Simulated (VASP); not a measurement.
# SnSe: electron bands, by element

SnSe, cubic, space group Fm3̄m (No. 225); a = 6.020 Å. Calculated in VASP with the LDA functional and spin–orbit coupling (a plane-wave cutoff of 350 eV and 6 × 6 × 6 k-points). The size of the dots shows how much of each state lies on each element, as shares of the weight projected on atoms.

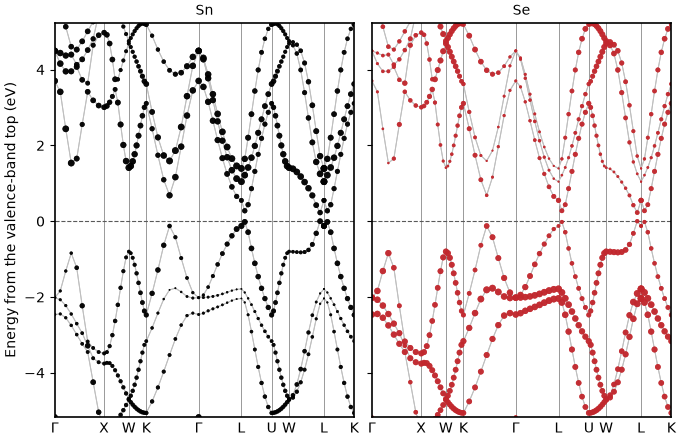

At the valence-band top, between L and W (about 11 % of the way from L), 64 % of the weight lies on Sn and 36 % on Se. At the conduction-band bottom, between L and W (about 11 % of the way from L), 57 % of the weight lies on Sn and 43 % on Se. Both band edges lie between L and W (about 11 % of the way from L) on this path. The gap is 0.23 eV and direct on this path, to within 0.01 eV. Gaps from LDA tend to fall short of measured ones, often by a third or more.

Run time: 28 s on 4 MPI ranks of Intel Xeon 6975P-C (Granite Rapids), shared host (VASP, SCF and bands, LDA, spin-orbit, SnSe, 2 atoms, k-mesh 6×6×6, cutoff 350 eV).
